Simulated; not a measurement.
## A series of single points on MoSi$_{2}$

System: MoSi$_{2}$ (Imm2, 3 atoms in the cell).
Method: DFT PBEsol, scalar-relativistic, plane waves, PAW, PAW set soft_1, no spin polarisation.

The 7 runs differ only in the geometry, by an even scaling of the cell at fixed fractional positions. The structure derives from an entry of the Crystallography Open Database.

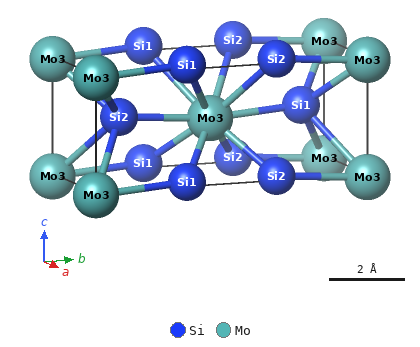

Figure 1. The structure of run 4 (ball-and-stick view of the cell 2 times as large as that of the calculation, set on its symmetry axes, seen slightly off an axis; atoms are numbered from 1 in the order of the input). An atom can appear more than once, as a periodic image.

### Input of run 4
```yaml
crystal:
  lattice:
    - [-1.5951226549, 1.5951226549, 3.9109090651]
    - [1.5951226549, -1.5951226549, 3.9109090651]
    - [1.5951226549, 1.5951226549, -3.9109090651]
  atoms:
    - { symbol: Si, position: [0.3350567058, 0.2964389858, -0.03861772] }
    - { symbol: Si, position: [0.6649432942, 0.6263255742, -0.03861772] }
    - { symbol: Mo, position: [0.0, 0.0226071634, 0.0226071634] }
basis:
  ecutwfc: 420
kpoints:
  mp_grid: { grid: [18, 18, 18] }
hamiltonian:
  xc: pbesol
  pseudopotentials: { kind: paw, paw: { folder: soft_1 } }
scf:
  occupations: { method: gaussian, width: 0.15 }
output:
  forces: true
  stress: true
  eigenvalues: true
```

Command:
```bash
dft run input.yaml --threads 2 --pin off --max-ram 4096MiB --backend cpu --events-out ev --progress --plain --runs-dir out
```

Lattice vectors (Å) and fractional positions of run 4:
```
  -1.595123    1.595123    3.910909
   1.595123   -1.595123    3.910909
   1.595123    1.595123   -3.910909
Si  0.335057  0.296439 -0.038618
Si  0.664943  0.626326 -0.038618
Mo  0.000000  0.022607  0.022607
```

Run 5 differs from it as follows:
```diff
-    - [-1.5951226549, 1.5951226549, 3.9109090651]
-    - [1.5951226549, -1.5951226549, 3.9109090651]
-    - [1.5951226549, 1.5951226549, -3.9109090651]
+    - [-1.6083621729, 1.6083621729, 3.9433696103]
+    - [1.6083621729, -1.6083621729, 3.9433696103]
+    - [1.6083621729, 1.6083621729, -3.9433696103]
```

### Results, with one run withheld

```csv
run,volume per atom (Å³),"free energy per atom, from the lowest run given (meV)",pressure (GPa)
1,12.298,74.53,23.17
2,12.614,36.35,15.62
3,12.940,11.67,8.79
4,13.268,0.00,2.76
5,13.601,?,?
6,13.944,10.85,−7.44
7,14.288,31.47,−11.66
```

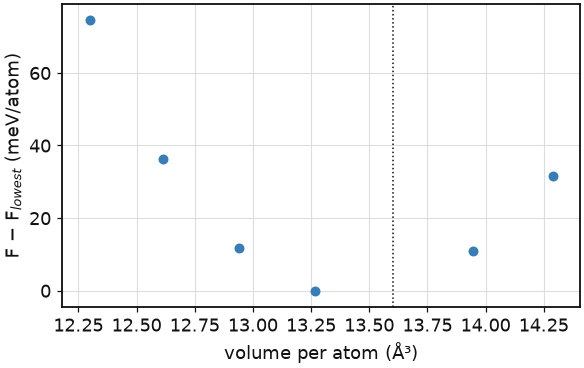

Figure 2. Free energy per atom of the runs given; the dotted line marks run 5.

Fit the runs given and predict run 5.

A cubic polynomial in V^(−2/3) (the Birch–Murnaghan form), fitted to the 6 runs given, misses them by at most 0.01 meV per atom. With x = V^(−2/3) − 0.17909 Å⁻², it reads F = 1.546 + 2782.1 x + 6.5654e+05 x² + 7.5394e+05 x³ (meV per atom). At run 5 it gives −0.02 meV per atom, and the run itself gives −0.02. The slope of the fit gives a pressure −dF/dV of −2.62 GPa there, and the run prints −2.61 GPa. The fit has its minimum at 13.433 Å³ per atom, where V d²F/dV² gives 216 GPa. Cell shape and fractional positions are held, so this is the stiffness under even scaling; the relaxed bulk modulus wasn't computed.

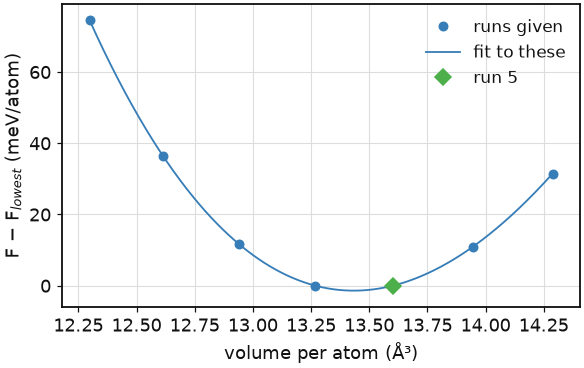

Figure 3. The fit and the withheld run.

### Output, shortened to warnings, some set-up lines, iterations and results (run 5)
```
Warning: [file] the record states the generating functional pbe (its physics header spells it `PBE`), which answers neither for hamiltonian.xc's functional nor for the pbesol family's — results may be inconsistent (PPs are generated against a specific XC)
Warning: [file] the record states the generating functional pbe (its physics header spells it `PBE`), which answers neither for hamiltonian.xc's functional nor for the pbesol family's — results may be inconsistent (PPs are generated against a specific XC)
Basis set: ecut = 420 eV, 793 PW (Γ), FFT grids on a1+a3, a2+a3, a3, exchange–correlation on 48×48×64 points (8 copies of the dense FFT grid, shifted against one another)
Symmetry: 4 space group operations
k-points: 865 of 5832 (time reversal used)
Initial density: superposition of atomic densities (chi_scale 0.1, normalization cell, long waves kept (reshape's long-wave potential 0.00 eV rms))
[...]
SCF iter   1: F=—  HF=-6143.382422 eV  |F-HF|=—  |Δ(HF+E_count)|=         —  Δρ=9.28e-2  dr2=5.21e0  ethr=3.10e-3  ⟨swp⟩=5.4  Hψ=75179  notcnv=0
SCF iter   2: F=—  HF=-6142.193600 eV  |F-HF|=—  |Δ(HF+E_count)|=    1.19e0  Δρ=3.17e-2  dr2=3.11e-1  ethr=3.10e-3  ⟨swp⟩=2.4  Hψ=32508  notcnv=0
SCF iter   3: F=—  HF=-6142.128643 eV  |F-HF|=—  |Δ(HF+E_count)|=   6.50e-2  Δρ=1.51e-2  dr2=7.51e-2  ethr=1.41e-3  ⟨swp⟩=2.5  Hψ=19606  notcnv=0
SCF iter   4: F=—  HF=-6142.109742 eV  |F-HF|=—  |Δ(HF+E_count)|=   1.89e-2  Δρ=2.50e-3  dr2=2.86e-3  ethr=3.42e-4  ⟨swp⟩=2.4  Hψ=20229  notcnv=0
SCF iter   5: F=—  HF=-6142.108966 eV  |F-HF|=—  |Δ(HF+E_count)|=   7.75e-4  Δρ=3.46e-4  dr2=8.70e-5  ethr=1.30e-5  ⟨swp⟩=2.6  Hψ=20842  notcnv=0
SCF iter   6: F=—  HF=-6142.108942 eV  |F-HF|=—  |Δ(HF+E_count)|=   2.42e-5  Δρ=3.12e-5  dr2=4.45e-7  ethr=3.96e-7  ⟨swp⟩=2.3  Hψ=17442  notcnv=0
SCF iter   7: F=-6142.108942 eV  HF=-6142.108942 eV  |F-HF|=6.48e-9  |Δ(HF+E_count)|=   1.74e-7  Δρ=5.42e-6  dr2=1.26e-8  ethr=4.55e-10  ⟨swp⟩=5.9  Hψ=63602  notcnv=0
SCF 1 converged in 7 iterations: F = -6142.108942 eV  dr2 = 1.26e-8
SCF converged after 7 iterations
Free energy (F): -6142.108942 eV
Harris-Foulkes:  -6142.108942 eV  (|F-HF|=6.48e-9)
Internal energy: -6142.105997 eV  (E = F + TS)
E sigma→0 (E₀):  -6142.107469 eV
Entropy (-TS):   -0.002945 eV (-0.982 meV/atom)
Fermi energy:    15.583642 eV
--- Per-component energies (eV) ---
  E_band       = -53.663897
  E_kinetic    = 511.466356
  E_local      = -1147.401654  (includes V_loc(G=0)·N_el)
  E_nonlocal   = 194.821147
  E_hartree    = 436.033164
  E_xc         = -291.240190
  E_vxc        = -320.405295  (∫ρ·V_xc dr)
  E_paw        = -4149.899669  (= ΣΔE_a)
  E_vpaw       = -164.209690  (= ΣTr[D̂ρ^β])
  E_aug_tail   = 0.000120  (compensation charges beyond the density's cutoff)
  E_ewald      = -1696.157692
  E_core_change = 0.272421  (= ΣΔE_core)
  E_smearing   = -0.002945  (= −TS)
  E_closure    = -0.000000  (closes the sum)
  Σ components = -6142.108942   (vs F -6142.108942, Δ=0.00e0)
--- Forces (eV/Å), atoms counted from 1 ---
  atom   1  Si     0.89641917     0.00000000    -0.14743447
  atom   2  Si     0.89641917     0.00000000     0.14743447
  atom   3  Mo    -1.79283831     0.00000000     0.00000000
  max |Σ_I F_I| component: 3.38e-8 eV/Å
--- Stress (GPa, compression-positive) ---
       -2.957816       0.000000       0.000000
        0.000000      -1.098207       0.000000
        0.000000       0.000000      -3.785568
  P = ⅓ Tr σ = -2.6139 GPa (-26.139 kbar)
```

The program warns: the PAW datasets were made with another functional.

Timing: 7 timed runs behind this (PBEsol single point; inputs of 3 atoms) needed 24 to 32 s of wall time each (median 27 s), on 2 threads of Arm Neoverse V1. The hosts were shared, so the times are rough. The program was a development build.
